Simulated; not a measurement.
# Moving the knobs of a GW run on Si3NiP4 (I-42m)

Aim: change settings of a G0W0 run on Si3NiP4 (I-42m) and see what moves.

Method: G0W0 on LDA, plane waves, PAW.

In doubt: one-shot GW on d or f shells is unsure, so the values of those runs are not to be relied on.

## Step 1: Set-up

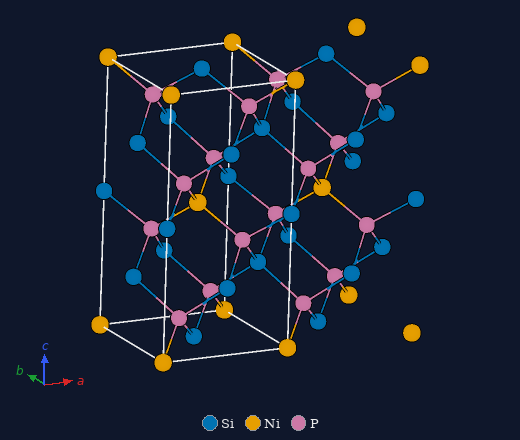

The cell as given, slightly off an axis (silicon blue, nickel orange, phosphorus pink). 2×1×1 cells are drawn. This picture shows the conventional cell, with its axes. Bonds to atoms that aren't drawn are left out. Some periodic images of atoms are drawn too.

The cell and positions come from the Crystallography Open Database and are kept as given unless a step says otherwise. The default PAW set here is soft_2. Its files were made with PBE.

## Step 2: The base run: 4×4×4 mesh, 507 empty bands, screening to 138 eV

G0W0 replaces the xc potential by the self-energy, built once from these orbitals. Only a window of levels is corrected, while the sums run over the empty bands that the input names.

File input.yaml:

```yaml
crystal:
  lattice:
    - [-2.5799, 2.5799, 5.175]
    - [2.5799, -2.5799, 5.175]
    - [2.5799, 2.5799, -5.175]
  atoms:
    - { symbol: Si, position: [0.5, 0.5, 0.0] }
    - { symbol: Si, position: [0.25, 0.75, 0.5] }
    - { symbol: Si, position: [0.75, 0.25, 0.5] }
    - { symbol: Ni, position: [0.0, 0.0, 0.0] }
    - { symbol: P, position: [0.6386, 0.1242, 0.0] }
    - { symbol: P, position: [0.8758, 0.8758, 0.5144] }
    - { symbol: P, position: [0.1242, 0.6386, 0.0] }
    - { symbol: P, position: [0.3614, 0.3614, 0.4856] }
kpoints:
  mp_grid: { grid: [4, 4, 4] }
hamiltonian:
  xc: lda
scf:
  occupations: { method: fixed }
gw:
  n_empty_bands: 507
  ecut_chi: 138
  qp_bands: [v2, c2]
  qp_kpoints: band_edges
  screening: { model: contour_deformation }
```

Started as:

```bash
dft run input.yaml --threads 3 --pin off --max-ram 92160MiB --backend cuda --events-out ev --progress --plain --runs-dir out --devices 1 --max-vram 13GiB
```

Numbers of over 12 decimals in the logs are rounded to 6 here.

The program printed:

```text
GPUs: using 1 of 1 available (devices: 1).
Engine: dft, x86_64-unknown-linux-gnu
Pseudopotentials: kind: paw
Pseudopotential: Si, paw, valence charge 4, recommended cutoff 420 eV (normal), Si.paw
Pseudopotential: Ni, paw, valence charge 18, recommended cutoff 420 eV (normal), Ni.paw
Pseudopotential: P, paw, valence charge 5, recommended cutoff 420 eV (normal), P.paw
Functional definition: SPW92
  exchange = slater_x
  correlation = pw_c
device memory: the entry about to start is reckoned to put 2.6 GiB on a device that reports 34.0 GiB free (of which the cap on the GPU budget leaves the run 13.0 GiB)
GPU FFT provider: cuFFT
GPU libraries: cuBLAS 13.8.2, cuFFT 12.4.0, cuSOLVER 12.3.4
Crystal: 8 atoms, lattice volume = 137.777 Å³
Basis set: ecut = 420 eV, 2705 PW (Γ)
Bands: 33, of which v1, the nominal top of the filled ones, is band 25 counted from 1 (24 counted from 0)
Symmetry: 8 space group operations
Space group: I-42m (ITA 121), of the structure as read, at distance tolerance 5.2e-5 Å
k-points: 13 of 64 (time reversal used)
Non-local potential: Si, projectors of the file, l = 0: 2, l = 1: 2, l = 2: 2
Non-local potential: Ni, projectors of the file, l = 0: 3, l = 1: 2, l = 2: 3, l = 3: 1
Non-local potential: P, projectors of the file, l = 0: 2, l = 1: 2, l = 2: 2
PAW form: soft (Blöchl's): semilocal exchange-correlation on the pseudo side does not see the compensation charge
PAW frozen core: Si, regenerated for the run's functional, and the local potential with it (the file was generated under x = pbe(κ = 0.804, μ = 0.219515), c = pbe(β = 0.066725))
PAW frozen core: Ni, regenerated for the run's functional, and the local potential with it (the file was generated under x = pbe(κ = 0.804, μ = 0.219515), c = pbe(β = 0.066725))
PAW frozen core: P, regenerated for the run's functional, and the local potential with it (the file was generated under x = pbe(κ = 0.804, μ = 0.219515), c = pbe(β = 0.066725))
PAW one-centre angular grid: Si, 110 points (default); XC on 64 Gauss nodes
PAW one-centre angular grid: Ni, 590 points (default); XC on 64 Gauss nodes
PAW one-centre angular grid: P, 110 points (default); XC on 64 Gauss nodes
Initial density: superposition of atomic densities (neutral atoms: chi_scale 0, normalization atom), corrected by the library's trained network
Initial wavefunctions: pseudopotential atomic-orbital guess
GPU buffer pool allocated for 91125 grid points (all kernels)
GPU transforms: local potential and band sums: pruned to the plane-wave sphere, on 45×45×45
Functional: x = slater, c = lda
SCF iter   1: F=—  HF=-10505.559935 eV  |F-HF|=—  |Δ(HF+E_count)|=         —  Δρ=8.50e-3  dr2=5.73e-2  ethr=1.77e-3  ⟨swp⟩=6.0  Hψ=1945  notcnv=0  defer=67
[...]
E_vxc        = -501.023981  (∫ρ·V_xc dr)
  E_paw        = -5182.016825  (= ΣΔE_a)
  E_vpaw       = -568.191516  (= ΣTr[D̂ρ^β])
  E_aug_tail   = 0.000434  (compensation charges beyond the density's cutoff)
  E_ewald      = -2830.754907
  E_core_change = 1.156519  (= ΣΔE_core)
  E_smearing   = -0.000000  (= −TS)
  E_closure    = -0.000000  (closes the sum)
  Σ components = -10505.548452   (vs F -10505.548452, Δ=0.00e0)
--- Band table (eV; the first three rows and the last of 13) ---
  k-point 0: bands = [... 21 lower, 6.9652, 8.1978, 8.6150, 8.6150, 9.1160, 9.3011, 10.7620, 10.7620, ... 4 higher]
  k-point 1: bands = [... 21 lower, 7.0118, 7.2460, 7.5608, 8.5054, 9.3967, 10.6293, 10.8382, 11.1324, ... 4 higher]
  k-point 2: bands = [... 21 lower, 7.0657, 7.8701, 8.2202, 8.3068, 9.3016, 9.9638, 10.1724, 11.1775, ... 4 higher]
  k-point 12: bands = [... 21 lower, 6.3747, 7.5892, 7.5892, 7.6803, 8.9090, 9.0048, 9.0048, 9.2245, ... 4 higher]
--- G₀W₀: contour deformation, 8 samples at zero and on the imaginary axis and 1 off it, 64 q-points, 507 empty bands' worth ---
  eigenvalues of the whole cell's RPA ε∞ on this k-mesh (on a slab, of 1 + 4πα/V) = 18.8763, 18.8763, 20.5474; static W/v taken at q = 0 is 0.051621
  bands read: the sum over 532 bands ends inside a degenerate multiplet in 1 slot, whose members it reads at an even weight; the widest, k=0: bands 532 to 533 (counted from 1) at 1/2 each
  gw.qp_kpoints: band_edges: 10 of 13 stored k-points solved, in 1 pass; an edge of the gap read off the rows below is read off those points alone
    valence top: of the k-points left out ik 4 came nearest to being solved in a further pass, in band 25 (counted from 1, as in the quasiparticle table): it holds the edge there only if its correction is more favourable than any solved in that band by at least 0.421 eV; those differ by 0.271 eV
    conduction bottom: of the k-points left out ik 11 came nearest to being solved in a further pass, in band 26 (counted from 1, as in the quasiparticle table): it holds the edge there only if its correction is more favourable than any solved in that band by at least 0.888 eV; those differ by 0.169 eV
    ik  band        ε_KS         Σx   Σc(E_QP)       V_xc       Z   E_QP_lin       E_QP  E_QP is
     0    24      8.6150   -23.4964     2.3728   -21.2316  0.7182     8.7228     8.7231  root
     0    25      8.6150   -23.4964     2.3728   -21.2316  0.7182     8.7228     8.7231  root
     0    26      9.1160   -18.4789    -1.6264   -20.5044  0.7262     9.5174     9.5151  root
     0    27      9.3011   -12.5424    -3.2849   -16.2206  0.7475     9.6974     9.6944  root
     1    24      7.5608   -26.1219     3.5628   -22.8229  0.6745     7.8219     7.8246  root
     1    25      8.5054   -23.5047     2.4858   -21.1320  0.7148     8.6182     8.6184  root
     1    26      9.3967   -10.0368    -3.7194   -14.0759  0.7531     9.7185     9.7163  root
     1    27     10.6293    -9.5474    -4.4131   -14.2917  0.7391    10.9632    10.9605  root
[...]
12    24      7.5892   -20.9874     2.5903   -18.4649  0.7008     7.6569     7.6571  root
    12    25      7.6803   -30.6169     4.4060   -26.5896  0.6606     8.0535     8.0590  root
    12    26      8.9090    -9.1674    -3.7144   -13.1641  0.7576     9.1928     9.1913  root
    12    27      9.0048   -15.5602    -2.3706   -18.3442  0.7347     9.4208     9.4181  root
[key lines of the parts left out:]
SCF converged after 8 iterations
Free energy (F): -10505.548452 eV
Fermi energy:    8.615041 eV
```

Run time: 41 s. Hardware: 1 × NVIDIA H100 80GB HBM3 (shared by 6 runs) with 3 threads of AMD EPYC 7R13 (Zen 3), shared host; peak memory 2 GiB; 68 s of CPU time.

In the SCF lines HF is the Harris–Foulkes energy and dr2 the Hartree energy of the density residual, in eV; the loop may stop once dr2 is under the threshold and the program's other checks hold. Hψ counts applications of the Hamiltonian.

This step gave:

```yaml
bands_summed: 532
rpa_eps_infinity_on_this_mesh_eigenvalues: 18.88, 18.88, 20.55
plane_waves_in_the_screening_matrix: 485
q_points_in_the_mesh: 64
g0w0_gap_on_the_mesh: 0.4682 eV
k_of_the_valence_top: 0, 0, 0
k_of_the_conduction_bottom: -0.5, -0.5, -0.5
starting_gap_on_the_mesh: 0.2940 eV
z_at_the_valence_top: 0.7182
z_at_the_conduction_bottom: 0.7576
least_direct_g0w0_gap_on_the_computed_points: 0.7920 eV
```

The gap on the mesh goes from 0.29 eV to 0.47 eV, a correction of +0.17 eV. Between the two edge states, bare exchange in place of the xc potential would open the gap by 6.26 eV, and correlation takes back 6.09 eV.

## Step 3: Variant: larger pair-density box

Changes to input.yaml since step 2:

```diff
@@ -21,4 +21,4 @@
 gw:
-  n_empty_bands: 507
-  ecut_chi: 138
+  n_empty_bands: 312
+  ecut_chi: 100
   qp_bands: [v2, c2]
@@ -26 +26,2 @@
   screening: { model: contour_deformation }
+  ecutfock_ratio: 2
```

The program printed:

```text
GPUs: using 1 of 1 available (devices: 1).
[...]
GPU FFT provider: cuFFT
GPU libraries: cuBLAS 13.8.2, cuFFT 12.4.0, cuSOLVER 12.3.4
Crystal: 8 atoms, lattice volume = 137.777 Å³
Basis set: ecut = 420 eV, 2705 PW (Γ)
Bands: 33, of which v1, the nominal top of the filled ones, is band 25 counted from 1 (24 counted from 0)
Symmetry: 8 space group operations
[...]
k-points: 13 of 64 (time reversal used)
[...]
GPU buffer pool allocated for 91125 grid points (all kernels)
[...]
SCF iter   1: F=—  HF=-10505.559935 eV  |F-HF|=—  |Δ(HF+E_count)|=         —  Δρ=8.50e-3  dr2=5.73e-2  ethr=1.77e-3  ⟨swp⟩=6.0  Hψ=1945  notcnv=0  defer=67
[...]
SCF iter   8: F=-10505.548452 eV  HF=-10505.548452 eV  |F-HF|=7.35e-9  |Δ(HF+E_count)|=   1.10e-7  Δρ=2.67e-6  dr2=7.10e-9  ethr=2.00e-10  ⟨swp⟩=11.7  Hψ=2537  notcnv=0
SCF 1 converged in 8 iterations: F = -10505.548452 eV  dr2 = 7.10e-9
[...]
NSCF: frozen V_eff on 13 k-points
[...]
G₀W₀ screening: q 1/13
[... further progress lines ...]
[...]
SCF converged after 8 iterations
Free energy (F): -10505.548452 eV
[...]
Internal energy: -10505.548452 eV  (E = F + TS)
E sigma→0 (E₀):  -10505.548452 eV
Fermi energy:    8.615041 eV
[...]
--- Band table (eV; the first three rows and the last of 13) ---
  k-point 0: bands = [... 21 lower, 6.9652, 8.1978, 8.6150, 8.6150, 9.1160, 9.3011, 10.7620, 10.7620, ... 4 higher]
  k-point 1: bands = [... 21 lower, 7.0118, 7.2460, 7.5608, 8.5054, 9.3967, 10.6293, 10.8382, 11.1324, ... 4 higher]
  k-point 2: bands = [... 21 lower, 7.0657, 7.8701, 8.2202, 8.3068, 9.3016, 9.9638, 10.1724, 11.1775, ... 4 higher]
  k-point 12: bands = [... 21 lower, 6.3747, 7.5892, 7.5892, 7.6803, 8.9090, 9.0048, 9.0048, 9.2245, ... 4 higher]
[...]
0    24      8.6150   -23.4964     2.4700   -21.2316  0.7197     8.8195     8.8203  root
     0    25      8.6150   -23.4964     2.4700   -21.2316  0.7197     8.8195     8.8203  root
     0    26      9.1160   -18.4789    -1.5500   -20.5044  0.7275     9.5958     9.5915  root
     0    27      9.3011   -12.5424    -3.2082   -16.2206  0.7484     9.7765     9.7711  root
     1    24      7.5608   -26.1219     3.6255   -22.8229  0.6764     7.8831     7.8872  root
     1    25      8.5054   -23.5047     2.5780   -21.1320  0.7163     8.7099     8.7107  root
     1    26      9.3967   -10.0368    -3.6430   -14.0759  0.7538     9.7964     9.7927  root
     1    27     10.6293    -9.5474    -4.3152   -14.2917  0.7397    11.0633    11.0584  root
[...]
12    24      7.5892   -20.9874     2.6640   -18.4649  0.7023     7.7301     7.7308  root
    12    25      7.6803   -30.6169     4.4687   -26.5896  0.6628     8.1144     8.1216  root
    12    26      8.9090    -9.1674    -3.6403   -13.1641  0.7582     9.2678     9.2653  root
    12    27      9.0048   -15.5602    -2.3068   -18.3442  0.7358     9.4866     9.4821  root
```

Run time: 25 s. Hardware: 1 × NVIDIA H100 80GB HBM3 (shared by 6 runs) with 3 threads; peak memory 1.5 GiB.

The G0W0 gap on the mesh is 0.445 eV.

Against the base:

```tsv
setting	base	variant
empty bands	507	312
screening cutoff (eV)	138	100
ecutfock ratio	-	2
```

```tsv
quantity	variant	base
starting gap on the mesh	0.294	0.294
G0W0 gap on the mesh	0.445	0.468
least direct G0W0 gap on the computed points	0.771	0.792
Z at the valence top	0.720	0.718
Z at the conduction bottom	0.758	0.758
```

## Step 4: What came out

* base: 0.47 eV, 41 s
* larger pair-density box: 0.45 eV, 25 s

Larger pair-density box: the gap moves by −0.02 eV. The variant differs from the base in empty bands, screening cutoff and ecutfock ratio together, so the change can't be laid to one of them. All runs here use a coarse mesh and modest cutoffs; they test settings and are not final values. The 4×4×4 mesh is coarse for this cell (its supercell is 25 Å along the shortest edge). The RPA ε∞ on it, from the LDA start, is 18.88 and 20.55; such meshes misread the long-range screening, most where the gap is narrow. The runs have no spin polarisation. For a closed low-spin shell that is the natural state; where a d or f shell is open it is a constraint, and the gap is then not the crystal's own. With d states at the gap, one-shot GW leans hard on its start.

[Paths, hosts, dates, memory and timing lines, banners, echoed tables and standing remarks are left out of the program output.]

[Logs are printed without paths, hosts, clocks, repeated set-up lines and the standing remarks that a program may print on its own settings, such as how far it seeks lower states.]

[Runs of the session that timed out or met a known fault of the program may be left out.]

[Cells called generated may have been cut or substituted from an entry of the Crystallography Open Database or the Materials Project.]

[Hosts, paths, dates, database ids (printed as entryN), source tags and the programs' standing remarks are cut or masked in the printed files.]
